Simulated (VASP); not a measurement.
# Gap of NiS, level by level

Aim: the band gap of NiS at many levels of theory on one cell, with the cost of each. The levels: LDA, PBEsol, r2SCAN, TB-mBJ, TPSS, SCAN, HSE06 and HSEsol. LASPH is on for some levels and off for others; the table marks which. The start is a cell from a database of measured crystal structures.

Calculated with VASP 6.6.1; LDA, spin-polarised from a ferromagnetic start; plane waves and PAW (Ni, S), in the first sound run; inputs show where later runs differ.

The database entry behind the starting cell differs from later determinations by our own check (about 0.4 % short), so it need not match the best structure at ambient conditions.

### 1. The structure

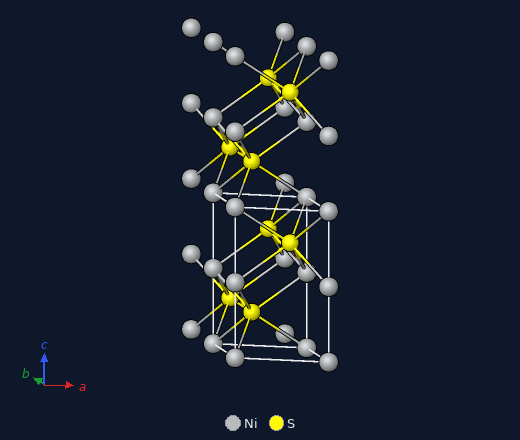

The cell as given, slightly off an axis (nickel light grey, sulfur yellow). 1×2×2 cells are drawn. Bonds to atoms that aren't drawn are left out. Some periodic images of atoms are drawn too.

### 2. Bands with LDA

The mesh alone shows little of the dispersion and can miss band extrema, so KPOINTS_OPT adds a path through the symmetry points after the self-consistent cycle. LDA, the lowest rung, knows the local density alone.

The input, INCAR:

```
SYSTEM = NiS
PREC = Accurate
ENCUT = 400
EDIFF = 1E-06
NELM = 100
ISMEAR = 0
SIGMA = 0.02
LREAL = .FALSE.
ALGO = Normal
GGA = CA
NBANDS = 32
ISPIN = 2
MAGMOM = 1 1 0 0
LMAXMIX = 4
LORBIT = 11
LWAVE = .FALSE.
LCHARG = .FALSE.
KPAR = 8
```

The input, POSCAR:

```
NiS
1.0
    3.4250000000      0.0000000000      0.0000000000
   -1.7125000000      2.9661370080      0.0000000000
    0.0000000000      0.0000000000      5.3400000000
Ni S
2 2
Direct
    0.0000000000      0.0000000000      0.0000000000
    0.0000000000      0.0000000000      0.5000000000
    0.3333333333      0.6666666667      0.2500000000
    0.6666666667      0.3333333333      0.7500000000
```

The input, KPOINTS:

```
Automatic mesh
0
Gamma
5 5 3
0 0 0
```

The input, KPOINTS_OPT:

```
Line mode
16
Line-mode
Reciprocal
  0.00000000   0.00000000   0.00000000 GAMMA
  0.50000000   0.00000000   0.00000000 M

  0.50000000   0.00000000   0.00000000 M
  0.33333333   0.33333333   0.00000000 K

  0.33333333   0.33333333   0.00000000 K
  0.00000000   0.00000000   0.00000000 GAMMA

  0.00000000   0.00000000   0.00000000 GAMMA
  0.00000000   0.00000000   0.50000000 A

  0.00000000   0.00000000   0.50000000 A
  0.50000000   0.00000000   0.50000000 L

  0.50000000   0.00000000   0.50000000 L
  0.33333333   0.33333333   0.50000000 H

  0.33333333   0.33333333   0.50000000 H
  0.00000000   0.00000000   0.50000000 A

  0.50000000   0.00000000   0.50000000 L
  0.50000000   0.00000000   0.00000000 M

  0.33333333   0.33333333   0.00000000 K
  0.33333333   0.33333333   0.50000000 H
```

The projector-augmented-wave data sets are Ni and S (PBE family, release 64).

Started as:

```sh
> mpirun -np 8 vasp_std
```

Output:

```text
[banner, memory and clock lines left out]
running    8 mpi-ranks, on    1 nodes
 distrk:  each k-point on    1 cores,    8 groups
 distr:  one band on    1 cores,    1 groups

 POSCAR found type information on POSCAR NiS
 POSCAR found :  2 types and       4 ions
|                                                                             |
|           W    W    AA    RRRRR   N    N  II  N    N   GGGG   !!!           |
|           W    W   A  A   R    R  NN   N  II  NN   N  G    G  !!!           |
|           W    W  A    A  R    R  N N  N  II  N N  N  G       !!!           |
|           W WW W  AAAAAA  RRRRR   N  N N  II  N  N N  G  GGG   !            |
|           WW  WW  A    A  R   R   N   NN  II  N   NN  G    G                |
|           W    W  A    A  R    R  N    N  II  N    N   GGGG   !!!           |
|                                                                             |
|     For optimal performance we recommend to set                             |
|       NCORE = 2 up to number-of-cores-per-socket                            |
|     NCORE specifies how many cores store one orbital (NPAR=cpu/NCORE).      |
|     This setting can greatly improve the performance of VASP for DFT.       |
|     The default, NCORE=1 might be grossly inefficient on modern             |
|     multi-core architectures or massively parallel machines. Do your        |
|     Unfortunately you need to use the default for GW and RPA                |
|     calculations (for HF NCORE is supported but not extensively tested      |
|     yet).                                                                   |
|                                                                             |

|                                                                             |
|               ----> ADVICE to this user running VASP <----                  |
|                                                                             |
|     You enforced a specific xc type in the INCAR file but a different       |
|     [... a line on the potential file left out ...]
|     I HOPE YOU KNOW WHAT YOU ARE DOING!                                     |
|                                                                             |

 LDA part: xc-table for (Slater(with rela. corr.)+CA(PZ))
 , standard interpolation
 POSCAR, INCAR and KPOINTS ok, starting setup
 FFT: planning ... GRIDC
 FFT: planning ... GRID_SOFT
 FFT: planning ... GRID
 WAVECAR not read
 entering main loop
       N       E                     dE             d eps       ncg     rms          rms(c)
DAV:   1     0.192320055668E+03    0.19232E+03   -0.11368E+04  1312   0.959E+02
DAV:   2    -0.781886868907E+01   -0.20014E+03   -0.18004E+03  1360   0.238E+02
DAV:   3    -0.258340704601E+02   -0.18015E+02   -0.17070E+02  1520   0.769E+01
DAV:   4    -0.262834347608E+02   -0.44936E+00   -0.44816E+00  1480   0.123E+01
DAV:   5    -0.262958188563E+02   -0.12384E-01   -0.12383E-01  1728   0.205E+00    0.204E+01
DAV:   6    -0.286912065017E+02   -0.23954E+01   -0.17380E+01  1576   0.761E+01    0.238E+01
DAV:   7    -0.239900911233E+02    0.47011E+01   -0.76261E+00  1600   0.588E+01    0.658E+00
DAV:   8    -0.240057320760E+02   -0.15641E-01   -0.36621E-01  1560   0.387E+00    0.322E+00
DAV:   9    -0.240012321222E+02    0.45000E-02   -0.11563E-02  1744   0.831E-01    0.998E-01
DAV:  10    -0.239972723996E+02    0.39597E-02   -0.26683E-03  1888   0.106E+00    0.421E-01
DAV:  11    -0.239986903805E+02   -0.14180E-02   -0.12179E-03  1736   0.234E-01    0.675E-01
DAV:  12    -0.239979490492E+02    0.74133E-03   -0.67129E-05  1776   0.952E-02    0.608E-01
DAV:  13    -0.240007592177E+02   -0.28102E-02   -0.18685E-03  1560   0.769E-01    0.506E-01
DAV:  14    -0.240003885131E+02    0.37070E-03   -0.19967E-04  1600   0.133E-01    0.553E-01
DAV:  15    -0.239972263250E+02    0.31622E-02   -0.10702E-03  1552   0.591E-01    0.385E-01
DAV:  16    -0.239969029918E+02    0.32333E-03   -0.12467E-04  1704   0.152E-01    0.677E-02
DAV:  17    -0.239969013525E+02    0.16393E-05   -0.54956E-06  1520   0.200E-02    0.391E-02
DAV:  18    -0.239969320668E+02   -0.30714E-04   -0.55948E-06  1576   0.398E-02    0.126E-01
DAV:  19    -0.239968995830E+02    0.32484E-04   -0.68980E-06  1488   0.481E-02    0.437E-02
DAV:  20    -0.239968999313E+02   -0.34837E-06   -0.16341E-06   888   0.234E-02
   1 F= -.23996900E+02 E0= -.23994948E+02  d E =-.390417E-02  mag=     0.0008
 Start KPOINTS_OPT (optional k-point list driver)
k-point batch [1-10\144]
       N       E                     dE             ncg
DAV:   1     0.354567637211E+04    0.10427E+04     1288
DAV:   2     0.148413727045E+04   -0.20615E+04     1376
DAV:   3     0.130082712377E+04   -0.18331E+03     1440
DAV:   4     0.129658329827E+04   -0.42438E+01     1496
DAV:   5     0.129647134132E+04   -0.11196E+00     1688
DAV:   6     0.129646818864E+04   -0.31527E-02     1512
DAV:   7     0.129646803913E+04   -0.14951E-03     1864
DAV:   8     0.129646803780E+04   -0.13243E-05     1160
DAV:   9     0.129646803769E+04   -0.11175E-06     1064
[...]
k-point batch [141-144\144]
       N       E                     dE             ncg
DAV:   1     0.809134559871E+04   -0.32161E+04      520
DAV:   2     0.729932802297E+04   -0.79202E+03      568
DAV:   3     0.723334563665E+04   -0.65982E+02      632
DAV:   4     0.723188805606E+04   -0.14576E+01      616
DAV:   5     0.723184307152E+04   -0.44985E-01      712
DAV:   6     0.723184107695E+04   -0.19946E-02      672
DAV:   7     0.723184102959E+04   -0.47362E-04      752
DAV:   8     0.723184102745E+04   -0.21333E-05      496
DAV:   9     0.723184102744E+04   -0.18954E-07      424
```

It took 14 s on 8 MPI ranks of Intel Xeon 6975P-C (Granite Rapids), shared host; peak memory 1.5 GiB.

The logs omit lines about the potential files and the build; timing stands in the text.

From OUTCAR (step 2):

```text
ion  position               nearest neighbor table
   1  0.000  0.000  0.000-   3 2.39   4 2.39   4 2.39   3 2.39   4 2.39   3 2.39   2 2.67   2 2.67

  LATTYP: Found a hexagonal cell.
 ALAT       =     3.4250000000
 C/A-ratio  =     1.5591240876

 Subroutine GETGRP returns: Found 24 space group operations
 (whereof 12 operations were pure point group operations)

The static configuration has the point symmetry D_3d.
 The point group associated with its full space group is D_6h.

 Found     10 irreducible k-points:

   k-points           NKPTS =     10   k-points in BZ     NKDIM =     10   number of bands    NBANDS=     32

   dimension x,y,z NGX =    24 NGY =   24 NGZ =   36
   dimension x,y,z NGXF=    48 NGYF=   48 NGZF=   72

   ENCUT  =  400.0 eV  29.40 Ry    5.42 a.u.   5.59  5.59  8.71*2*pi/ulx,y,z

   NELECT =      32.0000    total number of electrons

 k-points in reciprocal lattice and weights: Automatic mesh
   0.00000000  0.00000000  0.00000000       0.013
   0.20000000  0.00000000  0.00000000       0.080
   0.40000000  0.00000000  0.00000000       0.080
   0.20000000  0.20000000  0.00000000       0.080
   0.40000000  0.20000000  0.00000000       0.080
   0.00000000  0.00000000  0.33333333       0.027
   0.20000000  0.00000000  0.33333333       0.160
   0.40000000  0.00000000  0.33333333       0.160
   0.20000000  0.20000000  0.33333333       0.160
   0.40000000  0.20000000  0.33333333       0.160

 average (electrostatic) potential at core
       1 -82.6339       2 -82.6339       3 -84.1103       4 -84.1103

 E-fermi :   8.3496

 spin component 1
 k-point     1 :       0.0000    0.0000    0.0000
  band No.  band energies     occupation
    ...
     12       6.7856      1.00000
     13       6.7859      1.00000
     14       6.7859      1.00000
     15       7.3737      1.00000
     16       7.8374      1.00000
     17       9.8036      0.00000
     18       9.8036      0.00000
     19      11.9487      0.00000
     20      12.5167      0.00000
     21      15.1132      0.00000
    ...

 k-point     2 :       0.2000    0.0000    0.0000
  band No.  band energies     occupation
    ...
     11       6.6110      1.00000
     12       6.6699      1.00000
     13       6.7817      1.00000
     14       7.0233      1.00000
     15       7.7308      1.00000
     16       8.4658      0.00000
     17       8.4660      0.00000
     18       9.6095      0.00000
     19      13.2573      0.00000
     20      14.1643      0.00000
    ...

 k-point     3 :       0.4000    0.0000    0.0000
  band No.  band energies     occupation
    ...
     12       6.6332      1.00000
     13       6.6561      1.00000
     14       6.8350      1.00000
     15       7.2171      1.00000
     16       7.5387      1.00000
     17       8.9135      0.00000
     18       9.8069      0.00000
     19      12.8654      0.00000
     20      13.1781      0.00000
     21      13.4195      0.00000
    ...

 k-point     4 :       0.2000    0.2000    0.0000
  band No.  band energies     occupation
    ...
     11       6.6044      1.00000
     12       6.6395      1.00000
     13       6.7869      1.00000
     14       6.8444      1.00000
     15       7.5025      1.00000
     16       8.4117      0.00001
     17       8.4453      0.00000
     18       8.8014      0.00000
     19      12.5633      0.00000
     20      14.6642      0.00000
    ...

 k-point     5 :       0.4000    0.2000    0.0000
  band No.  band energies     occupation
    ...
     12       6.5639      1.00000
     13       6.6328      1.00000
     14       6.9772      1.00000
     15       6.9905      1.00000
     16       7.8586      1.00000
     17       8.3671      0.10816
     18       8.5336      0.00000
     19      11.4808      0.00000
     20      14.6310      0.00000
     21      15.2744      0.00000
    ...

 k-point     6 :       0.0000    0.0000    0.3333
  band No.  band energies     occupation
    ...
     12       6.4419      1.00000
     13       6.5199      1.00000
     14       7.1977      1.00000
     15       8.1448      1.00000
     16       8.1448      1.00000
     17       9.3756      0.00000
     18       9.3756      0.00000
     19      12.8457      0.00000
     20      13.6917      0.00000
     21      15.3553      0.00000
    ...

  Total       -3.3992281     -3.3992281     -5.3924919      0.0000000      0.0000000     -0.0000000
  in kB     -100.3917088   -100.3917088   -159.2601227      0.0000000      0.0000000     -0.0000000
  external PRESSURE =    -120.0145134 kB  Pullay stress =       0.0000000 kB

  energy-cutoff  :      400.00
  volume of cell :       54.25
      direct lattice vectors                 reciprocal lattice vectors
     3.425000000  0.000000000  0.000000000     0.291970803  0.168569422  0.000000000
    -1.712500000  2.966137008  0.000000000     0.000000000  0.337138843  0.000000000
     0.000000000  0.000000000  5.340000000     0.000000000  0.000000000  0.187265918

 POSITION                                       TOTAL-FORCE (eV/Angst)
 -----------------------------------------------------------------------------------
      0.00000      0.00000      0.00000        -0.000000      0.000000      0.000000
      0.00000      0.00000      2.67000        -0.000000      0.000000      0.000000
     -0.00000      1.97742      1.33500         0.000000     -0.000000      0.000000
      1.71250      0.98871      4.00500        -0.000000      0.000000      0.000000
 -----------------------------------------------------------------------------------
    total drift:                               -0.000000      0.000000      0.000000

  FREE ENERGIE OF THE ION-ELECTRON SYSTEM (eV)
  ---------------------------------------------------
  free  energy   TOTEN  =       -23.9968999313 eV

  energy  without entropy=      -23.9929957609  energy(sigma->0) =      -23.99494785

 total charge
# of ion       s       p       d       tot
------------------------------------------
    1        0.393   0.453   8.433   9.279
    2        0.393   0.453   8.433   9.279
    3        1.343   2.252   0.000   3.595
    4        1.343   2.252   0.000   3.595
--------------------------------------------------
tot          3.473   5.409  16.866  25.747

 magnetization (x)
# of ion       s       p       d       tot
------------------------------------------
    1        0.000   0.000   0.004   0.004
    2        0.000   0.000   0.004   0.004
    3        0.000   0.001   0.000   0.001
    4        0.000   0.001   0.000   0.001
--------------------------------------------------
tot          0.001   0.003   0.008   0.012

[... 6 further parts left out ...]
```

The moments of the start collapse, so the state is non-magnetic; other starts or orders were not tried. The k-mesh is coarse for a metal. The PAW data sets were made with PBE, though LDA sets exist; this is a small mismatch. At this level the cell is under a tension of 12.0 GPa, so at these settings it is away from equilibrium.

This step gave:

- SCF cycles: 20
- electrons: 32
- bands: 32
- irreducible k-points: 10
- symmetry operations: 24
- free energy (TOTEN): -24.00 eV
- energy at zero smearing: -23.99 eV
- Fermi energy: 8.350 eV
- pressure: -12.00 GPa
- moment of the cell, from the last line of the log: 0 μB
- metallic: yes

Both spin channels agree. The electronic bands at the labelled points (eV, zero at the Fermi level; # counts the bands kept):

```csv
point,#11,#12,#13,#14,#15,#16,#17,#18
Γ,-1.56,-1.56,-0.98,-0.51,1.45,1.45,3.60,4.17
M,-1.75,-1.49,-1.31,-0.86,0.52,1.51,4.49,4.77
K,-1.72,-1.43,-0.77,-0.77,-0.29,-0.29,2.70,7.61
Γ,-1.56,-1.56,-0.98,-0.51,1.45,1.45,3.60,4.17
A,-1.62,-1.62,0.49,0.49,0.49,0.49,5.22,5.22
L,-1.55,-1.55,-0.42,-0.42,0.29,0.29,3.42,3.42
H,-1.50,-1.50,-1.26,-1.26,1.23,1.23,5.42,5.42
A,-1.62,-1.62,0.49,0.49,0.49,0.49,5.22,5.22
jump to L,-1.55,-1.55,-0.42,-0.42,0.29,0.29,3.42,3.42
M,-1.75,-1.49,-1.31,-0.86,0.52,1.51,4.49,4.77
jump to K,-1.72,-1.43,-0.77,-0.77,-0.29,-0.29,2.70,7.61
H,-1.50,-1.50,-1.26,-1.26,1.23,1.23,5.42,5.42
```

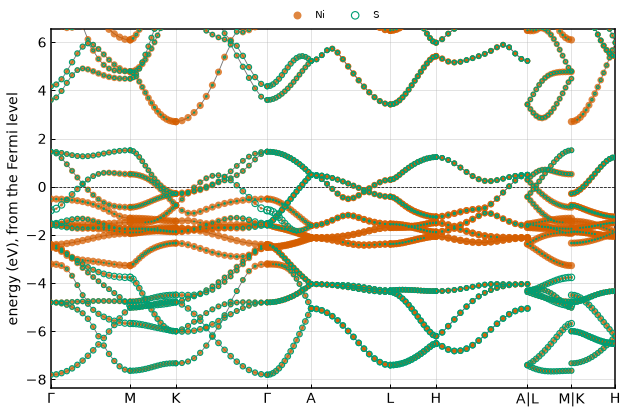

Electronic bands along the path; dots are coloured as in the legend, and their area grows with the weight.

Spin moment in the PAW sphere by atom:

```csv
atom,spin moment in the PAW sphere (μB)
Ni1,0.0040
Ni2,0.0040
S3,0.0010
S4,0.0010
```

There is no gap at this level.

[end of part 1 of 4]

[Lines on the potential files, build, host, timing and source positions are cut from VASP's logs without a mark.]

[Logs are printed without paths, hosts, clocks, repeated set-up lines and the standing remarks that a program may print on its own settings, such as how far it seeks lower states.]

[Hosts, paths, dates, database ids (printed as entryN), source tags and the programs' standing remarks are cut or masked in the printed files.]

[A measured line is paired with the nearest computed mode of its activity, which favours agreement.]

[In band tables of VASP the shares of atoms and orbitals are scaled to a sum of 1 inside the atoms' spheres.]
